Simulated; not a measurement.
**SnO2: a test of stability by relaxation**

Aim: for SnO2, break the symmetry and see whether a relaxation comes back.

Method: DFT r2SCAN, scalar-relativistic, plane waves, PAW.

### Step 1. The system as given

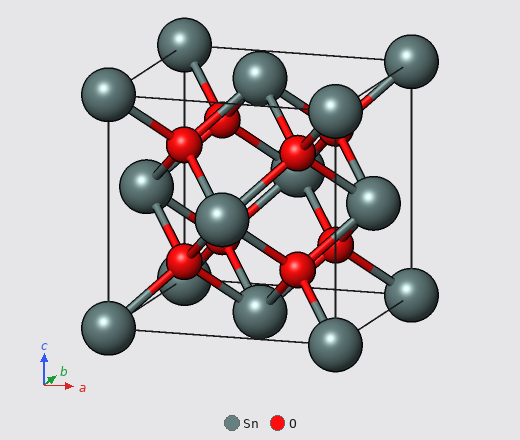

The starting structure, seen slightly off an axis (tin teal, oxygen red). Atoms on the faces are drawn again on the opposite ones. The cell drawn here is the conventional one.

As a file:

```cif
data_structure
_symmetry_space_group_name_H-M 'P 1'
_symmetry_Int_Tables_number 1
_cell_length_a 3.5832
_cell_length_b 3.5832
_cell_length_c 3.5832
_cell_angle_alpha 60.000
_cell_angle_beta 60.000
_cell_angle_gamma 60.000
_cell_volume 32.53
loop_
_atom_site_label
_atom_site_type_symbol
_atom_site_fract_x
_atom_site_fract_y
_atom_site_fract_z
_atom_site_occupancy
Sn1 Sn 0.00000 0.00000 0.00000 1
O1 O 0.25000 0.25000 0.25000 1
O2 O 0.75000 0.75000 0.75000 1
```

It goes back to an entry of the Materials Project, which need not be the stable form.

It is the result of an earlier relaxation at this level (volume 10.84 Å³/atom; gap on the mesh: 0.84 eV).

### Step 2. The reference cell

Reference values: F = -7175.3723 eV; pressure -0.04 GPa; largest force 0.000 eV/Å; gap on the mesh 0.84 eV. It was computed beforehand with the settings of the runs below.

### Step 3. The disturbance

All atoms moved at random, sigma 0.15 Å a component, cell strained at random, sigma 0.06. Displacements in the unstrained cell, with the mean shift removed:

```tsv
atom	ux (Å)	uy (Å)	uz (Å)
Sn1	-0.174	0.045	-0.132
O2	-0.050	-0.063	0.049
O3	0.224	0.018	0.082
```

Strain (xx, yy, zz, yz, xz, xy; engineering shear): (0.1119, -0.0061, -0.0155, 0.1196, 0.0845, 0.0271).

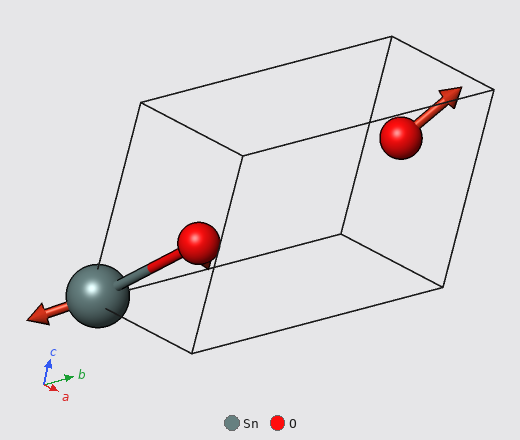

The displacements as arrows, enlarged. Each atom of the cell is drawn once.

### Step 4. Single point of the disturbed structure

input.yaml

```yaml
crystal:
  lattice:
    - [0.1413717632, 2.6697761893, 2.6458072437]
    - [2.9241806496, 0.185832648, 2.6013463589]
    - [2.8515247702, 2.552659425, 0.2584885275]
  atoms:
    - { symbol: Sn, position: [0.017123582, -0.0691878022, 0.000669596] }
    - { symbol: O, position: [0.2572005379, 0.2623166843, 0.2179905536] }
    - { symbol: O, position: [0.7256758801, 0.8068711179, 0.7813398504] }
basis:
  ecutwfc: 500
kpoints:
  mp_grid: { grid: [8, 8, 8] }
hamiltonian:
  xc: r2scan
scf:
  occupations: { method: gaussian, width: 0.05 }
output:
  forces: true
  stress: true
  eigenvalues: true
```

Run with:

```console
> dft run input.yaml --threads 1 --pin off --max-ram 2560MiB --backend cpu --events-out ev --progress --plain --runs-dir out
```

The program printed, cut to the lines that bear on the results:

```text
Warning: RAYON_NUM_THREADS=1 ignored (pool sized by the plan → 1); use --threads N
[...]
Pseudopotentials: kind: paw
Pseudopotential: Sn, paw, valence charge 14, recommended cutoff 500 eV (meta_gga), Sn.paw
Pseudopotential: O, paw, valence charge 6, recommended cutoff 500 eV (meta_gga), O.paw
Functional definition: r2SCAN
[...]
Crystal: 3 atoms, lattice volume = 35.201 Å³
Basis set: ecut = 500 eV, 881 PW (Γ), exchange–correlation on 120×120×120 points (64 copies of the dense FFT grid, shifted against one another)
Bands: 17, of which v1, the nominal top of the filled ones, is band 13 counted from 1 (12 counted from 0)
Symmetry: 1 space group operations
Space group: P1 (ITA 1), of the structure as read, at distance tolerance 3.3e-5 Å
[...]
SCF converged after 8 iterations
Free energy (F): -7174.306494 eV
[...]
E sigma→0 (E₀):  -7174.306388 eV
Entropy (-TS):   -0.000212 eV (-0.071 meV/atom)
Fermi energy:    10.537356 eV
[...]
--- Forces (eV/Å), atoms counted from 1 ---
  atom   1  Sn     1.54763827    -0.46709996     1.42121184
  atom   2  O     -0.17383877     1.94065821    -0.28974430
  atom   3  O     -1.37379092    -1.47355352    -1.13146222
[...]
--- Stress (GPa, compression-positive) ---
      -27.565707      -4.303670      10.049324
       -4.303669       5.941827      -6.070857
       10.049327      -6.070857      10.627753
  P = ⅓ Tr σ = -3.6654 GPa (-36.654 kbar)
--- Band table (eV; the first three rows and the last of 260) ---
  k-point 0: bands = ["-11.6036", "-11.3092", "-11.2383", "-11.1608", "-11.1247", "-10.0766", "-6.2911", "6.3156", "6.9325", "7.4815", "8.1528", "9.0325", "9.5738", "9.7785", "17.4718", "18.4257", "18.9504"]
[...]
```

It took 17 s on 1 thread of Intel Xeon 6975P-C (Granite Rapids), shared host; peak memory 0.64 GiB.

(Part 1 of 3 ends here.)
